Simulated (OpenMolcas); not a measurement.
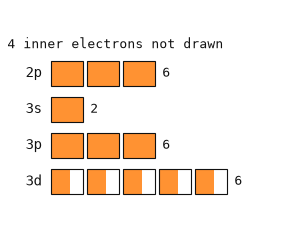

The outer shells of the leading configuration of the lowest level: a box for each of the 2l + 1 orbitals, shaded by the share of the shell that is filled, with the electron count at the right.

Run report: Co³⁺, multiconfigurational calculation (part 1 of 2)

System: Co³⁺, among 6 point charges of −1.5 e at 1.92 Å, octahedron (Oh), whose field is part of the energies.
Method: state-averaged CASSCF, active space 6 electrons in the shell 3d, basis ANO-RCC-VDZP, DKH2 scalar Hamiltonian, spin-orbit coupling by RASSI with atomic mean-field integrals (OpenMolcas).

### Input
```
&GATEWAY
Coord
1

Co 0.0 0.0 0.0
Basis=ANO-RCC-VDZP
Group=XYZ
NoMove
AngMom=0.0 0.0 0.0
AMFI
XField
3 Angstrom 0
1.920000 0.000000 0.000000 -1.500000
0.000000 1.920000 0.000000 -1.500000
0.000000 0.000000 1.920000 -1.500000
&SEWARD
&RASSCF
FileOrb=start.orb
Symmetry=1
Spin=5
nActEl=6 0 0
Inactive=3 6
Ras2=5 0
CIRoot=5 5 1
SDav=5
CIMx=300
Iter=120 100
PrWF=0.3
OrbListing=Nothing
MaxOrb=0
>>> COPY $Project.JobIph JOB001
&RASSCF
FileOrb=start.orb
Symmetry=1
Spin=3
nActEl=6 0 0
Inactive=3 6
Ras2=5 0
CIRoot=45 45 1
SDav=45
CIMx=300
Iter=120 100
PrWF=0.3
OrbListing=Nothing
MaxOrb=0
>>> COPY $Project.JobIph JOB002
&RASSCF
FileOrb=start.orb
Symmetry=1
Spin=1
nActEl=6 0 0
Inactive=3 6
Ras2=5 0
CIRoot=50 50 1
SDav=50
CIMx=300
Iter=120 100
PrWF=0.3
OrbListing=Nothing
MaxOrb=0
>>> COPY $Project.JobIph JOB003
&RASSI
NrOfJobIphs=3 5 45 50
1 2 3 4 5
1 2 3 4 5 6 7 8 9 10 11 12 13 14 15 16 17 18 19 20 21 22 23 24 25 26 27
28 29 30 31 32 33 34 35 36 37 38 39 40 41 42 43 44 45
1 2 3 4 5 6 7 8 9 10 11 12 13 14 15 16 17 18 19 20 21 22 23 24 25 26 27
28 29 30 31 32 33 34 35 36 37 38 39 40 41 42 43 44 45 46 47 48 49 50
IphNames
JOB001
JOB002
JOB003
EJob
SpinOrbit
DIPRint=1.0
SOCoupling=1000.0
Subsets=2
Property=9
'ANGMOM' 1 'ANGMOM' 2 'ANGMOM' 3 'MLTPL  1' 1 'MLTPL  1' 2 'MLTPL  1' 3
'AMFI' 1 'AMFI' 2 'AMFI' 3
SOProperty=3
'ANGMOM' 1 'ANGMOM' 2 'ANGMOM' 3
```

The file start.orb holds starting orbitals from an earlier step. A driver script formed the levels outside the program, from RASSI's spin-orbit matrix and the active-space energies, averaged over the components of each term or state.

Hardware: 1 thread of Arm Neoverse V2, 24 GiB of memory available, shared host.

Launched with:
```bash
OMP_NUM_THREADS=1 MOLCAS_MEM=1689 MOLCAS_PROJECT=a pymolcas a.inp > a.log  # once for each step of the input, in one work folder
```

### Output (extracts)
```
--- SEWARD ---
Basis set label: CO.ANO-RCC...5S4P2D1F.

      Electronic valence basis set:
      ------------------
      Associated Effective Charge  27.000000 au
      Associated Actual Charge     27.000000 au
      Nuclear Model: Point charge

      Shell  nPrim  nBasis  Cartesian Spherical Contaminant
         s      21       5        X
         p      15       4        X
         d      10       2                 X
         f       6       1                 X
                  Relativistic Douglas-Kroll-Hess integrals:
                    - DKH order of Hamiltonian: 2
                    - DKH order of Properties : 0
                  Atomic mean-field integrals
--- RASSCF ---
Wave function specifications:
      -----------------------------

      Number of closed shell electrons          18
      Number of electrons in active shells       6
      Max number of holes in RAS1 space          0
      Max nr of electrons in RAS3 space          0
      Number of inactive orbitals                9
      Number of active orbitals                  5
      Number of secondary orbitals              20
      Spin quantum number                      2.0
      State symmetry                             1
Orbital specifications:
      -----------------------

      Symmetry species                           1   2
                                                ag  au
      Frozen orbitals                            0   0
      Inactive orbitals                          3   6
      Active orbitals                            5   0
      RAS1 orbitals                              0   0
      RAS2 orbitals                              5   0
      RAS3 orbitals                              0   0
      Secondary orbitals                         7  13
      Deleted orbitals                           0   0
      Number of basis functions                 15  19
      Number of CSFs                             5
      Number of root(s) required                 5
      Iter CI   SX   CI       RASSCF       Energy    max ROT     max BLB   max BLB  Level Ln srch  Step   QN
          iter iter root      energy       change     param      element    value   shift minimum  type update
 Nr of preliminary CI iterations:   1
      Total energies have been shifted. Add                -1000.00 au
        1   1    6    0  -396.95743538    0.00E+00  -1.74E-01*   6  13 1  5.01E-01*  0.03   0.00    SX    NO
        2   1    5    0  -397.23398679   -2.77E-01*  5.77E-02    6  12 2  3.48E-01*  0.50   0.00    SX    NO
        3   1    5    0  -397.28063618   -4.66E-02*  2.76E-02    6  12 2 -1.02E-01*  0.29   0.00    SX    NO
        4   1    5    0  -397.28671075   -6.07E-03* -1.34E-02    6  12 2  5.80E-02*  0.38   0.00    SX    NO
        5   1    5    0  -397.28835405   -1.64E-03* -4.25E-03    6  12 2 -2.68E-02*  0.33   0.68    QN   YES
        6   1    4    0  -397.28883102   -4.77E-04*  8.91E-05    8  15 1  2.61E-04*  0.35   1.01    QN   YES
        7   1    3    0  -397.28883108   -6.07E-08* -2.25E-05    8  15 1  4.34E-05   0.35   1.17    QN   YES
        8   1    3    0  -397.28883108   -2.98E-09   2.20E-06    4  11 1 -5.58E-06   0.35   1.09    QN   YES
      Convergence after  8 iterations
        9   1    3    0  -397.28883108   -5.00E-11   2.20E-06    2  11 2 -5.92E-07   0.35   1.09    QN   YES
      Natural orbitals and occupation numbers for root  1
      sym 1:   1.000000   2.000000   1.000000   1.000000   1.000000
      Natural orbitals and occupation numbers for root  2
      sym 1:   1.000000   1.000000   1.000000   2.000000   1.000000
      Natural orbitals and occupation numbers for root  3
      sym 1:   2.000000   1.000000   1.000000   1.000000   1.000000
::    RASSCF root number  1 Total energy:  -1397.29512469
::    RASSCF root number  2 Total energy:  -1397.29512469
::    RASSCF root number  3 Total energy:  -1397.29512469
::    RASSCF root number  4 Total energy:  -1397.27939067
::    RASSCF root number  5 Total energy:  -1397.27939067
--- RASSCF ---
Wave function specifications:
      -----------------------------

      Number of closed shell electrons          18
      Number of electrons in active shells       6
      Max number of holes in RAS1 space          0
      Max nr of electrons in RAS3 space          0
      Number of inactive orbitals                9
      Number of active orbitals                  5
      Number of secondary orbitals              20
      Spin quantum number                      1.0
      State symmetry                             1
Orbital specifications:
      -----------------------

      Symmetry species                           1   2
                                                ag  au
      Frozen orbitals                            0   0
      Inactive orbitals                          3   6
      Active orbitals                            5   0
      RAS1 orbitals                              0   0
      RAS2 orbitals                              5   0
      RAS3 orbitals                              0   0
      Secondary orbitals                         7  13
      Deleted orbitals                           0   0
      Number of basis functions                 15  19
      Number of CSFs                            45
      Number of root(s) required                45
      Iter CI   SX   CI       RASSCF       Energy    max ROT     max BLB   max BLB  Level Ln srch  Step   QN
          iter iter root      energy       change     param      element    value   shift minimum  type update
 Nr of preliminary CI iterations:   1
      Total energies have been shifted. Add                -1000.00 au
        1   1    3    0  -397.10970445    0.00E+00  -8.73E-03    8  15 1 -2.17E-02*  0.34   0.00    SX    NO
        2   1    5    0  -397.11039230   -6.88E-04*  2.38E-03    6  10 2 -1.79E-02*  0.32   0.00    SX    NO
        3   1    4    0  -397.11048769   -9.54E-05* -1.65E-03    6  10 2  5.19E-03*  0.33   0.00    SX    NO
        4   1    4    0  -397.11050858   -2.09E-05*  7.29E-04    6  10 2 -3.43E-03*  0.33   0.00    SX    NO
        5   1    4    0  -397.11051365   -5.08E-06*  2.60E-04    6  10 2  1.55E-03*  0.33   0.67    QN   YES
        6   1    3    0  -397.11051538   -1.72E-06* -4.46E-06    6  10 2 -2.18E-05   0.33   1.00    QN   YES
        7   1    3    0  -397.11051538   -5.49E-10   1.12E-06    6  10 2 -5.80E-06   0.33   1.29    QN   YES
      Convergence after  7 iterations
        8   1    3    0  -397.11051538   -2.86E-11   1.12E-06    8  15 1  8.63E-08   0.33   1.29    QN   YES
      Natural orbitals and occupation numbers for root  1
      sym 1:   1.743793   0.429338   1.262958   1.648581   0.915331
      Natural orbitals and occupation numbers for root  2
      sym 1:   0.966458   1.684398   1.743961   1.224194   0.380989
      Natural orbitals and occupation numbers for root  3
      sym 1:   0.371736   1.692126   1.217669   1.742408   0.976062
::    RASSCF root number  1 Total energy:  -1397.18369027
::    RASSCF root number  2 Total energy:  -1397.18369027
::    RASSCF root number  3 Total energy:  -1397.18369027
::    RASSCF root number  4 Total energy:  -1397.17858023
::    RASSCF root number  5 Total energy:  -1397.17858023
::    RASSCF root number  6 Total energy:  -1397.17858023
::    RASSCF root number  7 Total energy:  -1397.17251601
::    RASSCF root number  8 Total energy:  -1397.17251601
::    RASSCF root number  9 Total energy:  -1397.17251601
::    RASSCF root number 10 Total energy:  -1397.16830002
::    RASSCF root number 11 Total energy:  -1397.16830002
::    RASSCF root number 12 Total energy:  -1397.16100070
::    RASSCF root number 13 Total energy:  -1397.16100070
::    RASSCF root number 14 Total energy:  -1397.16100070
::    RASSCF root number 15 Total energy:  -1397.15566408
::    RASSCF root number 16 Total energy:  -1397.15566408
::    RASSCF root number 17 Total energy:  -1397.15566408
::    RASSCF root number 18 Total energy:  -1397.15075051
::    RASSCF root number 19 Total energy:  -1397.15051039
::    RASSCF root number 20 Total energy:  -1397.15051039
::    RASSCF root number 21 Total energy:  -1397.15051039
::    RASSCF root number 22 Total energy:  -1397.14699799
::    RASSCF root number 23 Total energy:  -1397.14699799
::    RASSCF root number 24 Total energy:  -1397.14699799
::    RASSCF root number 25 Total energy:  -1397.14049014
::    RASSCF root number 26 Total energy:  -1397.14049014
::    RASSCF root number 27 Total energy:  -1397.13404808
::    RASSCF root number 28 Total energy:  -1397.13302370
::    RASSCF root number 29 Total energy:  -1397.13302370
::    RASSCF root number 30 Total energy:  -1397.13302370
--- RASSCF ---
Wave function specifications:
      -----------------------------

      Number of closed shell electrons          18
      Number of electrons in active shells       6
      Max number of holes in RAS1 space          0
      Max nr of electrons in RAS3 space          0
      Number of inactive orbitals                9
      Number of active orbitals                  5
      Number of secondary orbitals              20
      Spin quantum number                      0.0
      State symmetry                             1
Orbital specifications:
      -----------------------

      Symmetry species                           1   2
                                                ag  au
      Frozen orbitals                            0   0
      Inactive orbitals                          3   6
      Active orbitals                            5   0
      RAS1 orbitals                              0   0
      RAS2 orbitals                              5   0
      RAS3 orbitals                              0   0
      Secondary orbitals                         7  13
      Deleted orbitals                           0   0
      Number of basis functions                 15  19
      Number of CSFs                            50
      Number of root(s) required                50
      Iter CI   SX   CI       RASSCF       Energy    max ROT     max BLB   max BLB  Level Ln srch  Step   QN
          iter iter root      energy       change     param      element    value   shift minimum  type update
 Nr of preliminary CI iterations:   1
      Total energies have been shifted. Add                -1000.00 au
        1   1    3    0  -397.02176233    0.00E+00   4.26E-03    7  14 1 -1.01E-02*  0.33   0.00    SX    NO
        2   1    5    0  -397.02193215   -1.70E-04* -1.22E-03    6  10 2 -9.01E-03*  0.32   0.00    SX    NO
        3   1    4    0  -397.02195671   -2.46E-05* -8.36E-04    6  10 2  2.73E-03*  0.32   0.00    SX    NO
        4   1    4    0  -397.02196229   -5.58E-06* -3.81E-04    6  10 2 -1.79E-03*  0.32   0.00    SX    NO
        5   1    4    0  -397.02196370   -1.41E-06*  1.36E-04    6  10 2  8.34E-04*  0.32   0.66    QN   YES
        6   1    3    0  -397.02196420   -4.99E-07*  1.88E-06    6  10 2 -1.09E-05   0.32   1.00    QN   YES
        7   1    2    0  -397.02196420   -1.21E-10  -4.64E-07    6  10 2 -2.71E-06   0.32   1.28    QN   YES
      Convergence after  7 iterations
        8   1    2    0  -397.02196420   -6.14E-12  -4.64E-07    6  10 2  7.98E-08   0.32   1.28    QN   YES
      Natural orbitals and occupation numbers for root  1
      sym 1:   0.188294   1.874470   1.874470   1.874470   0.188294
      Natural orbitals and occupation numbers for root  2
      sym 1:   0.392999   1.915660   1.241578   1.672022   0.777741
      Natural orbitals and occupation numbers for root  3
      sym 1:   1.915718   1.116096   0.893843   1.797413   0.276931
::    RASSCF root number  1 Total energy:  -1397.13637062
::    RASSCF root number  2 Total energy:  -1397.12849052
::    RASSCF root number  3 Total energy:  -1397.12849052
::    RASSCF root number  4 Total energy:  -1397.12849052
::    RASSCF root number  5 Total energy:  -1397.12078641
::    RASSCF root number  6 Total energy:  -1397.12078641
::    RASSCF root number  7 Total energy:  -1397.12078641
::    RASSCF root number  8 Total energy:  -1397.11274319
::    RASSCF root number  9 Total energy:  -1397.11274319
::    RASSCF root number 10 Total energy:  -1397.10962119
::    RASSCF root number 11 Total energy:  -1397.10945304
::    RASSCF root number 12 Total energy:  -1397.10852438
::    RASSCF root number 13 Total energy:  -1397.10852438
::    RASSCF root number 14 Total energy:  -1397.10852438
::    RASSCF root number 15 Total energy:  -1397.10571255
::    RASSCF root number 16 Total energy:  -1397.10571255
::    RASSCF root number 17 Total energy:  -1397.10571255
::    RASSCF root number 18 Total energy:  -1397.10036100
::    RASSCF root number 19 Total energy:  -1397.10036100
::    RASSCF root number 20 Total energy:  -1397.09368528
::    RASSCF root number 21 Total energy:  -1397.09368528
::    RASSCF root number 22 Total energy:  -1397.09368528
::    RASSCF root number 23 Total energy:  -1397.07124005
::    RASSCF root number 24 Total energy:  -1397.06517266
::    RASSCF root number 25 Total energy:  -1397.06517266
::    RASSCF root number 26 Total energy:  -1397.06517266
::    RASSCF root number 27 Total energy:  -1397.05119046
::    RASSCF root number 28 Total energy:  -1397.05119046
::    RASSCF root number 29 Total energy:  -1397.02570122
::    RASSCF root number 30 Total energy:  -1397.02286692
```

(Continued in part 2.) Outcome of the run: converged.

Time and hardware: the OpenMolcas run behind this took 19 s (wall time) on one thread of Arm Neoverse V2. The machine was shared with other jobs, which can slow a run.
